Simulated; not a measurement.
CH$_{6}$Si: geometry relaxation

The run: geometry relaxation of CH$_{6}$Si. Method and program: RKS PBE0-D4/def2-TZVP.

Figures and captions count atoms from 1; the log counts them from 0 in places.

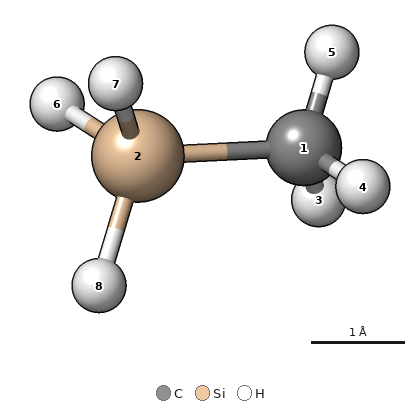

**Figure 1.** The starting structure (ball-and-stick view, seen at a tilt; atoms are numbered from 1 in the order of the input).

**Input**
```yaml
crystal:
  periodic: [false, false, false]
  atoms:
    - {symbol: C, position_ang: [-0.800054, -0.963686, 0.962420]}
    - {symbol: Si, position_ang: [0.417113, 0.342007, 1.514393]}
    - {symbol: H, position_ang: [-0.877607, -0.969817, -0.126616]}
    - {symbol: H, position_ang: [-1.791247, -0.769442, 1.378336]}
    - {symbol: H, position_ang: [-0.481827, -1.955501, 1.291122]}
    - {symbol: H, position_ang: [1.766545, 0.084149, 0.937378]}
    - {symbol: H, position_ang: [0.553894, 0.346992, 2.997034]}
    - {symbol: H, position_ang: [-0.015838, 1.698012, 1.083125]}
basis:
  gaussian: {orbitals: def2-TZVP}
hamiltonian: {xc: pbe0, dispersion: d4}
relax: {f_tol: 0.005, max_steps: 200}
```

Machine: 4 threads of Intel Xeon @ 2.50GHz, 31 GiB of memory available, shared host.

Launch command:
```bash
dft run in.yaml --threads 4 --pin off --events-out ev --progress --plain --max-ram 9574MiB
```

**Output**
```
Functional definition: PBE0
  name "PBE0"
  cite "Adamo & Barone, J. Chem. Phys. 110, 6158 (1999) doi:10.1063/1.478522"
  cite "Perdew, Burke & Ernzerhof, Phys. Rev. Lett. 77, 3865 (1996) doi:10.1103/PhysRevLett.77.3865"
  parent pbe
  parameter a = 0.25
  parameter kappa = 0.804
  parameter beta = 0.06672455060314922
  exchange = (1 - a)*pbe_x(kappa = kappa, mu = beta*pi^2/3) + a*exact_x
  correlation = pbe_c(beta = beta)
712 factors; their error is unknown
mean field evaluation 1: about -9003.5137 eV, gradient 4.6e1 eV
mean field evaluation 2: about -9001.7382 eV, gradient 4.9e1 eV
mean field evaluation 4: about -9008.3021 eV, gradient 5.5e-1 eV
mean field evaluation 8: about -9008.3304 eV, gradient 1.3e-2 eV
mean field -9008.33041206 eV, -331.0500365774 hartree, gradient 3.8e-5 eV, S^2 0.000000; 0 other end points of the search recorded, 0 dependent functions left out
the calculation of the forces begins
reference -9008.33044070 eV, -331.0500376302 hartree; 13, 13 occupied and 91, 91 virtual orbitals, 712 factors
relax step   1: F+E_penalty+E_count = -9008.41472346 eV  Δ(F+E_penalty+E_count) = +0.000e0 eV  max|allowed force component| = 1.227e-1 eV/Å  Δτ_max = 0.0000 Å  (21 SCF iters, accepted)
these checks for a lower state are left out or cut short: starts, cluster_reference, orbital_swaps, neighbouring_geometries, increment
712 factors; their error is unknown
mean field evaluation 16: about -9008.3310 eV, gradient 2.1e-1 eV
mean field -9008.33104483 eV, -331.0500598315 hartree, gradient 2.3e-5 eV, S^2 0.000000; 0 other end points of the search recorded, 0 dependent functions left out
the calculation of the forces begins
reference -9008.33107350 eV, -331.0500608851 hartree; 13, 13 occupied and 91, 91 virtual orbitals, 712 factors
relax step   2: F+E_penalty+E_count = -9008.41536200 eV  Δ(F+E_penalty+E_count) = -6.385e-4 eV  max|allowed force component| = 1.614e-2 eV/Å  Δτ_max = 0.0066 Å  (26 SCF iters, accepted)
these checks for a lower state are left out or cut short: starts, cluster_reference, orbital_swaps, neighbouring_geometries, increment
712 factors; their error is unknown
mean field -9008.33112796 eV, -331.0500628863 hartree, gradient 2.3e-5 eV, S^2 0.000000; 0 other end points of the search recorded, 0 dependent functions left out
the calculation of the forces begins
reference -9008.33115663 eV, -331.0500639401 hartree; 13, 13 occupied and 91, 91 virtual orbitals, 712 factors
relax step   3: F+E_penalty+E_count = -9008.41542644 eV  Δ(F+E_penalty+E_count) = -6.443e-5 eV  max|allowed force component| = 9.404e-3 eV/Å  Δτ_max = 0.0049 Å  (27 SCF iters, accepted)
these checks for a lower state are left out or cut short: starts, cluster_reference, orbital_swaps, neighbouring_geometries, increment
712 factors; their error is unknown
mean field evaluation 32: about -9008.3311 eV, gradient 1.3e-5 eV
mean field -9008.33113105 eV, -331.0500629998 hartree, gradient 1.3e-5 eV, S^2 0.000000; 0 other end points of the search recorded, 0 dependent functions left out
the calculation of the forces begins
reference -9008.33115972 eV, -331.0500640535 hartree; 13, 13 occupied and 91, 91 virtual orbitals, 712 factors
relax step   4: F+E_penalty+E_count = -9008.41543302 eV  Δ(F+E_penalty+E_count) = -6.584e-6 eV  max|allowed force component| = 1.521e-3 eV/Å  Δτ_max = 0.0017 Å  (18 SCF iters, accepted)
```

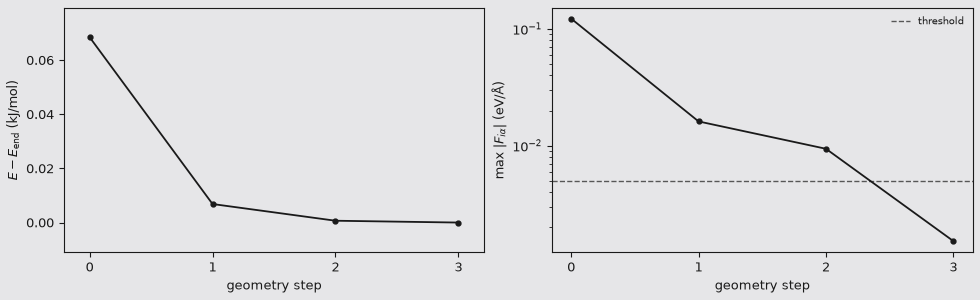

**Figure 2.** Progress of the relaxation, step by step (the first geometry is step 0 here and step 1 in the log). The atom that moves furthest after the best rigid fit is H3 (0.011 Å). Largest moves by element: H 0.011 Å, Si 0.007 Å, C 0.003 Å. After 3 geometry steps the energy has fallen by 0.07 kJ/mol. The largest force component goes from 0.12 to 0.0015 eV/Å. (Atoms are counted from 1 in the order of the input.)

```
712 factors; their error is unknown
mean field -9008.33113105 eV, -331.0500629998 hartree, gradient 1.6e-5 eV, S^2 0.000000; 1 other end points of the search recorded, 0 dependent functions left out
the calculation of the forces begins
reference -9008.33115972 eV, -331.0500640535 hartree; 13, 13 occupied and 91, 91 virtual orbitals, 712 factors
Total energy: -9008.41546169 eV, -331.0531620939 hartree
Atom 0 at    -0.798148    -0.961467     0.961741 Å, force    -0.000854    -0.000973    -0.000282 eV/Å
Atom 1 at     0.423154     0.342340     1.516790 Å, force     0.000528     0.000427     0.000139 eV/Å
Atom 2 at    -0.888548    -0.969981    -0.126731 Å, force     0.000093     0.000287     0.001348 eV/Å
Atom 3 at    -1.787628    -0.770591     1.383074 Å, force     0.001521    -0.000192    -0.000356 eV/Å
Atom 4 at    -0.478025    -1.954937     1.283555 Å, force    -0.000221     0.001439    -0.000446 eV/Å
Atom 5 at     1.769881     0.081549     0.939718 Å, force    -0.001135     0.000105     0.000557 eV/Å
Atom 6 at     0.546452     0.350610     2.999831 Å, force    -0.000264    -0.000025    -0.001153 eV/Å
Atom 7 at    -0.016158     1.695192     1.079215 Å, force     0.000332    -0.001068     0.000195 eV/Å
Dipole moment:    -0.113139    -0.120781    -0.051414 e Å
```

**Trajectory as extended XYZ (Å, eV, eV/Å), 4 frames, from step=1 to step=4**
```
8
Properties=species:S:1:pos:R:3:forces:R:3 step=1 energy=-9008.41472
C    -0.8001   -0.9637    0.9624   -0.0070   0.0209   0.0106
Si    0.4171    0.3420    1.5144    0.1227   0.0061   0.0615
H    -0.8776   -0.9698   -0.1266   -0.0344  -0.0320  -0.0101
H    -1.7912   -0.7694    1.3783   -0.0013  -0.0058  -0.0218
H    -0.4818   -1.9555    1.2911    0.0032   0.0059  -0.0161
H     1.7665    0.0841    0.9374   -0.0351  -0.0012  -0.0061
H     0.5539    0.3470    2.9970   -0.0223   0.0050  -0.0077
H    -0.0158    1.6980    1.0831   -0.0259   0.0011  -0.0104
8
Properties=species:S:1:pos:R:3:forces:R:3 step=2 energy=-9008.41536
C    -0.7983   -0.9610    0.9619    0.0001  -0.0061   0.0087
Si    0.4228    0.3412    1.5177    0.0161   0.0153  -0.0008
H    -0.8822   -0.9713   -0.1270   -0.0059  -0.0052  -0.0023
H    -1.7893   -0.7678    1.3783   -0.0011  -0.0001  -0.0022
H    -0.4801   -1.9533    1.2885   -0.0033  -0.0088  -0.0056
H     1.7679    0.0819    0.9345   -0.0095   0.0024   0.0113
H     0.5497    0.3494    3.0008    0.0011  -0.0042  -0.0087
H    -0.0194    1.6936    1.0824    0.0024   0.0067  -0.0004
8
Properties=species:S:1:pos:R:3:forces:R:3 step=3 energy=-9008.41543
C    -0.7984   -0.9617    0.9618    0.0076   0.0094   0.0027
Si    0.4232    0.3425    1.5169   -0.0083  -0.0093  -0.0036
H    -0.8871   -0.9709   -0.1267   -0.0015  -0.0004  -0.0014
H    -1.7882   -0.7699    1.3817   -0.0010  -0.0002   0.0005
H    -0.4789   -1.9549    1.2848    0.0007  -0.0014   0.0005
H     1.7692    0.0822    0.9388    0.0041  -0.0009  -0.0013
H     0.5475    0.3502    2.9996    0.0000  -0.0001   0.0043
H    -0.0164    1.6953    1.0804   -0.0016   0.0031  -0.0017
8
Properties=species:S:1:pos:R:3:forces:R:3 step=4 energy=-9008.41543
C    -0.7981   -0.9615    0.9617   -0.0009  -0.0010  -0.0003
Si    0.4232    0.3423    1.5168    0.0005   0.0004   0.0001
H    -0.8885   -0.9700   -0.1267    0.0001   0.0003   0.0013
H    -1.7876   -0.7706    1.3831    0.0015  -0.0002  -0.0004
H    -0.4780   -1.9549    1.2836   -0.0002   0.0014  -0.0004
H     1.7699    0.0815    0.9397   -0.0011   0.0001   0.0006
H     0.5465    0.3506    2.9998   -0.0003   0.0000  -0.0012
H    -0.0162    1.6952    1.0792    0.0003  -0.0011   0.0002
```

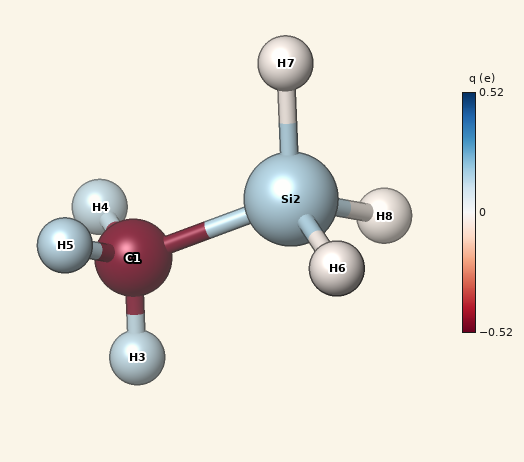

**Figure 3.** Mulliken charges, as the colour of each atom (ball-and-stick view, seen at a tilt; atoms are numbered from 1 in the order of the input; Mulliken charges depend strongly on the basis). By element: C −0.50, Si +0.16 and H −0.03 to +0.14 e.

**Summary**

| quantity | value |
| --- | --- |
| outcome | converged |
| total energy | −9008.4155 eV |
| mean-field energy | −9008.3312 eV |
| dispersion energy | −0.0843 eV |
| SCF solution under orbital rotations | stable |
| largest force (length of the vector) at the end | 0.002 eV/Å |
| dipole moment | 0.83 D |
| wall time | 3.5 s (CPU time 12 s) |
| peak memory | 0.69 GiB |
